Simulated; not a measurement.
# Geometry relaxation of BF3

The run: geometry relaxation of BF3. Method and program: RKS PBE0-D4/def2-TZVP.

Figures and captions count atoms from 1; the log counts them from 0 in places.

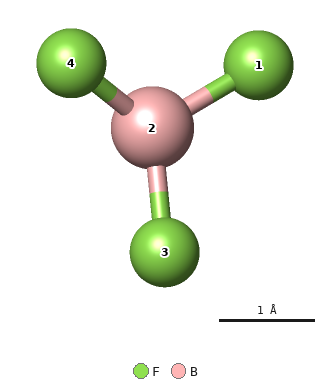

**Figure 1.** The input geometry (ball-and-stick view, seen at an oblique angle; atoms are numbered from 1 in the order of the input). Bond lengths as drawn: B–F 1.34 to 1.35 Å.

The input:
```yaml
crystal:
  periodic: [false, false, false]
  atoms:
    - {symbol: F, position_ang: [1.385667, 0.007484, 0.790478]}
    - {symbol: B, position_ang: [0.036072, -0.060652, 0.747953]}
    - {symbol: F, position_ang: [-0.523196, -1.177741, 1.224878]}
    - {symbol: F, position_ang: [-0.628378, 1.094634, 0.975345]}
basis:
  gaussian: {orbitals: def2-TZVP}
hamiltonian: {xc: pbe0, dispersion: d4}
relax: {f_tol: 0.005, max_steps: 200}
```

Run on 4 threads of Arm Neoverse V1, 23 GiB of memory available, shared host.

Run as:
```bash
dft run in.yaml --threads 4 --pin off --events-out ev --progress --plain --max-ram 9574MiB
```

Output:
```
Functional definition: PBE0
  name "PBE0"
  cite "Adamo & Barone, J. Chem. Phys. 110, 6158 (1999) doi:10.1063/1.478522"
  cite "Perdew, Burke & Ernzerhof, Phys. Rev. Lett. 77, 3865 (1996) doi:10.1103/PhysRevLett.77.3865"
  parent pbe
  parameter a = 0.25
  parameter kappa = 0.804
  parameter beta = 0.06672455060314922
  exchange = (1 - a)*pbe_x(kappa = kappa, mu = beta*pi^2/3) + a*exact_x
  correlation = pbe_c(beta = beta)
637 factors; their error is unknown
mean field evaluation 1: about -8823.7259 eV, gradient 4.6e1 eV
mean field evaluation 2: about -8820.8134 eV, gradient 6.7e1 eV
mean field evaluation 4: about -8826.4826 eV, gradient 5.5e-1 eV
mean field evaluation 8: about -8826.5193 eV, gradient 1.3e-2 eV
mean field -8826.51927168 eV, -324.3686004046 hartree, gradient 3.8e-5 eV, S^2 0.000000; 0 other end points of the search recorded, 0 dependent functions left out
the calculation of the forces begins
reference -8826.51929483 eV, -324.3686012552 hartree; 16, 16 occupied and 108, 108 virtual orbitals, 637 factors
relax step   1: F+E_penalty+E_count = -8826.55220764 eV  Δ(F+E_penalty+E_count) = +0.000e0 eV  max|allowed force component| = 4.351e0 eV/Å  Δτ_max = 0.0000 Å  (23 SCF iters, accepted)
these checks for a lower state are left out or cut short: starts, cluster_reference, orbital_swaps, neighbouring_geometries, increment
637 factors; their error is unknown
mean field evaluation 16: about -8826.9453 eV, gradient 8.6e-1 eV
mean field -8826.98432980 eV, -324.3856909754 hartree, gradient 1.2e-5 eV, S^2 0.000000; 0 other end points of the search recorded, 0 dependent functions left out
the calculation of the forces begins
reference -8826.98435284 eV, -324.3856918221 hartree; 16, 16 occupied and 108, 108 virtual orbitals, 637 factors
relax step   2: F+E_penalty+E_count = -8827.01717278 eV  Δ(F+E_penalty+E_count) = -4.650e-1 eV  max|allowed force component| = 1.908e0 eV/Å  Δτ_max = 0.1958 Å  (31 SCF iters, accepted)
these checks for a lower state are left out or cut short: starts, cluster_reference, orbital_swaps, neighbouring_geometries, increment
637 factors; their error is unknown
mean field -8827.04561143 eV, -324.3879430337 hartree, gradient 1.2e-5 eV, S^2 0.000000; 0 other end points of the search recorded, 0 dependent functions left out
the calculation of the forces begins
reference -8827.04563454 eV, -324.3879438830 hartree; 16, 16 occupied and 108, 108 virtual orbitals, 637 factors
relax step   3: F+E_penalty+E_count = -8827.07850117 eV  Δ(F+E_penalty+E_count) = -6.133e-2 eV  max|allowed force component| = 1.300e0 eV/Å  Δτ_max = 0.0133 Å  (26 SCF iters, accepted)
these checks for a lower state are left out or cut short: starts, cluster_reference, orbital_swaps, neighbouring_geometries, increment
637 factors; their error is unknown
mean field evaluation 32: about -8827.0911 eV, gradient 1.6e-1 eV
mean field -8827.09111316 eV, -324.3896151912 hartree, gradient 1.2e-5 eV, S^2 0.000000; 0 other end points of the search recorded, 0 dependent functions left out
the calculation of the forces begins
reference -8827.09113642 eV, -324.3896160463 hartree; 16, 16 occupied and 108, 108 virtual orbitals, 637 factors
relax step   4: F+E_penalty+E_count = -8827.12408972 eV  Δ(F+E_penalty+E_count) = -4.559e-2 eV  max|allowed force component| = 1.745e-1 eV/Å  Δτ_max = 0.0266 Å  (27 SCF iters, accepted)
these checks for a lower state are left out or cut short: starts, cluster_reference, orbital_swaps, neighbouring_geometries, increment
637 factors; their error is unknown
mean field -8827.09240403 eV, -324.3896626299 hartree, gradient 1.3e-5 eV, S^2 0.000000; 0 other end points of the search recorded, 0 dependent functions left out
the calculation of the forces begins
reference -8827.09242729 eV, -324.3896634846 hartree; 16, 16 occupied and 108, 108 virtual orbitals, 637 factors
relax step   5: F+E_penalty+E_count = -8827.12537563 eV  Δ(F+E_penalty+E_count) = -1.286e-3 eV  max|allowed force component| = 1.728e-3 eV/Å  Δτ_max = 0.0087 Å  (26 SCF iters, accepted)
```

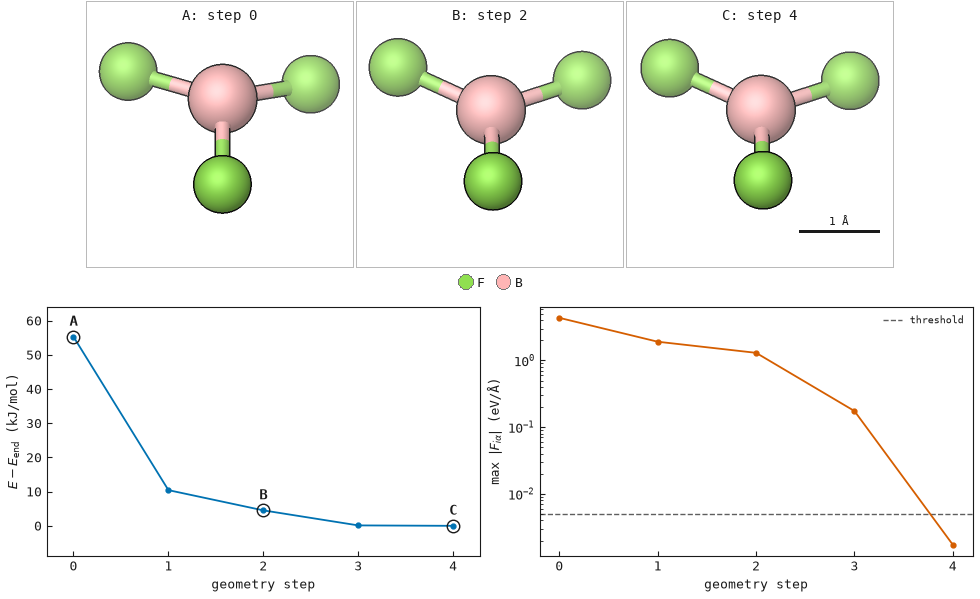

**Figure 2.** Frames of the relaxation (ball-and-stick view, seen at a tilt) above the curves, on which the letters mark them (the first geometry is step 0 here and step 1 in the log).

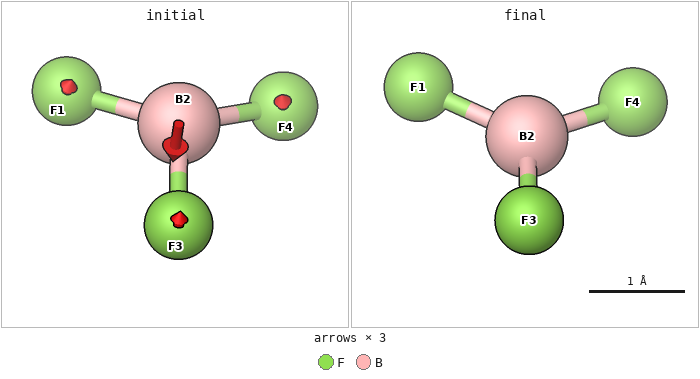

**Figure 3.** Before (left) and after (right) the relaxation, at one scale (ball-and-stick view, seen at a tilt). The red arrows give the displacements, magnified 3 times. After 4 geometry steps the energy has fallen by 55.3 kJ/mol. Largest force component: 4.4 eV/Å at the start, 0.0017 eV/Å at the end. The largest move after the best rigid fit is that of B2, 0.19 Å. Largest moves by element: B 0.19 Å, F 0.07 Å. Among the contacts that change: B2–F4 1.352 → 1.311 Å, B2–F3 1.337 → 1.311 Å. Among the angles that change: F1–B2–F4 116.2° → 120.0°, F1–B2–F3 116.6° → 120.0°. (Atoms are counted from 1 in the order of the input.)

```
637 factors; their error is unknown
mean field -8827.09240403 eV, -324.3896626299 hartree, gradient 2.5e-5 eV, S^2 0.000000; 1 other end points of the search recorded, 0 dependent functions left out
the calculation of the forces begins
reference -8827.09242729 eV, -324.3896634846 hartree; 16, 16 occupied and 108, 108 virtual orbitals, 637 factors
Total energy: -8827.12539889 eV, -324.3908751687 hartree
Atom 0 at     1.362258     0.000880     0.730520 Å, force    -0.000515     0.000029    -0.000095 eV/Å
Atom 1 at     0.067546    -0.034057     0.934637 Å, force    -0.000630    -0.001382     0.000771 eV/Å
Atom 2 at    -0.529926    -1.179239     1.160136 Å, force     0.000881     0.001728    -0.000508 eV/Å
Atom 3 at    -0.629713     1.076141     0.913360 Å, force     0.000264    -0.000375    -0.000168 eV/Å
Dipole moment:     0.000018     0.000038    -0.000038 e Å
```

Trajectory as extended XYZ (Å, eV, eV/Å), 5 frames, from step=1 to step=5:
```
4
Properties=species:S:1:pos:R:3:forces:R:3 step=1 energy=-8826.55221
F     1.3857    0.0075    0.7905   -1.5781  -0.2153  -1.2880
B     0.0361   -0.0607    0.7480    0.9086   0.9443   4.3506
F    -0.5232   -1.1777    1.2249    0.1799   0.6022  -1.5848
F    -0.6284    1.0946    0.9753    0.4896  -1.3312  -1.4778
4
Properties=species:S:1:pos:R:3:forces:R:3 step=2 energy=-8827.01717
F     1.4000    0.0003    0.7228   -1.9081  -0.0363   0.3378
B     0.0674   -0.0351    0.9395    0.0810   0.1754  -0.1466
F    -0.5456   -1.2091    1.1653    0.7815   1.4914  -0.2579
F    -0.6516    1.1077    0.9111    1.0455  -1.6305   0.0667
4
Properties=species:S:1:pos:R:3:forces:R:3 step=3 energy=-8827.07850
F     1.3870    0.0001    0.7253   -1.3004  -0.0191   0.2313
B     0.0675   -0.0347    0.9383    0.0681   0.1452  -0.1106
F    -0.5399   -1.1982    1.1632    0.5149   0.9820  -0.1669
F    -0.6445    1.0966    0.9118    0.7173  -1.1081   0.0461
4
Properties=species:S:1:pos:R:3:forces:R:3 step=4 energy=-8827.12409
F     1.3617    0.0004    0.7336    0.0542   0.0056  -0.0716
B     0.0663   -0.0350    0.9261    0.0435   0.0516   0.1745
F    -0.5284   -1.1768    1.1626   -0.0632  -0.1106  -0.0396
F    -0.6294    1.0751    0.9164   -0.0345   0.0534  -0.0634
4
Properties=species:S:1:pos:R:3:forces:R:3 step=5 energy=-8827.12538
F     1.3623    0.0009    0.7305   -0.0005   0.0000  -0.0001
B     0.0675   -0.0341    0.9346   -0.0006  -0.0014   0.0008
F    -0.5299   -1.1792    1.1601    0.0009   0.0017  -0.0005
F    -0.6297    1.0761    0.9134    0.0003  -0.0004  -0.0002
```

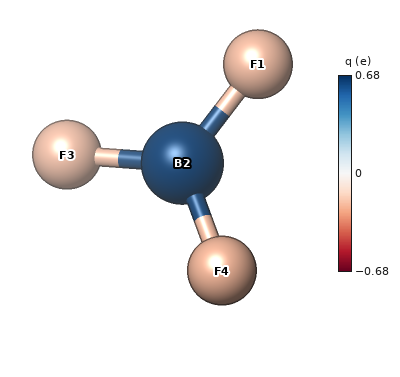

**Figure 4.** Mulliken charges, as the colour of each atom (ball-and-stick view, seen at a tilt; atoms are numbered from 1 in the order of the input; Mulliken charges depend strongly on the basis). By element: F −0.22 and B +0.65 e.

Key numbers:

| quantity | value |
| --- | --- |
| outcome | converged |
| total energy | −8827.1254 eV |
| mean-field energy | −8827.0924 eV |
| dispersion energy | −0.0330 eV |
| SCF solution under orbital rotations | stable |
| largest force (length of the vector) at the end | 0.002 eV/Å |
| dipole moment | 0.00 D |
| wall time | 3.9 s (CPU time 14 s) |
| peak memory | 0.44 GiB |
